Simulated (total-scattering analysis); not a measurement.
# Pair distribution function of glassy 48SiO₂–20Al₂O₃–9CaO–24Na₂O (mol %)

900 atoms of glassy 48SiO₂–20Al₂O₃–9CaO–24Na₂O (mol %) at 300 K were simulated by classical molecular dynamics, Buckingham and Coulomb pair potential of Guillot and Sator (Geochim. Cosmochim. Acta 71, 1249 (2007)) with the boron terms of Wang et al. (J. Non-Cryst. Solids 498, 294 (2018)). The density is 2.52 g/cm³. All curves are averages over 8.0 ps. How it was made: 900 atoms placed at random at 2.49 g/cm³, melted at 3300 K for 8 ps, cooled at 200 K/ps. So fast a quench leaves no time for crystals.

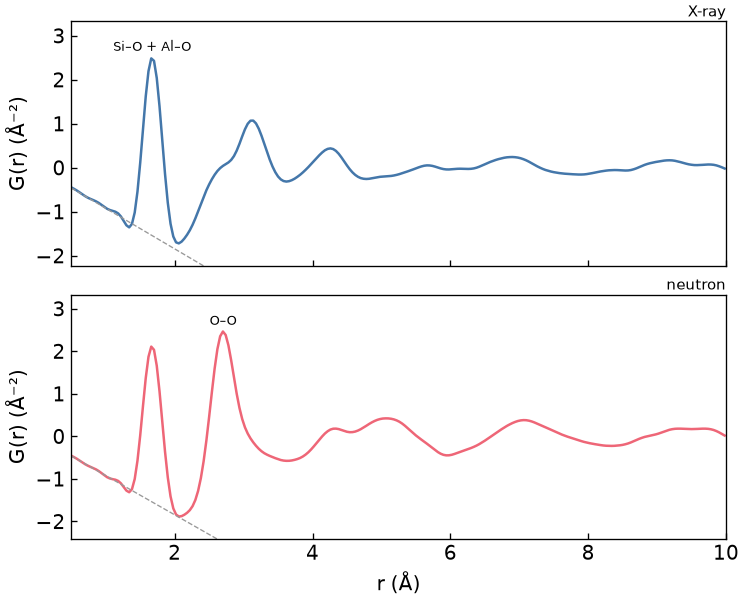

In the X-ray curve the peak at 1.67 Å comes mainly from Si–O and Al–O pairs together. In the neutron curve the peak at 1.67 Å comes mainly from Si–O and Al–O pairs together and that at 2.70 Å from O–O pairs. X-rays bring out Al–Si (6 % of their weight at Q = 0, 2 % for neutrons), neutrons O–O (44 % against 20 %). The dashed line is −4πρ₀r, with 0.0734 atoms per Å³; G(r) runs along it at small r, where there are no pairs. The curves include the broadening of a measurement up to Q = 20 Å⁻¹ with a Lorch window.

Run time: 2.7 min on 1 thread of Arm Neoverse V1, shared host (LAMMPS, dynamics of 37151 steps in all, Na64Ca12Al54Si65O255, 900 atoms).
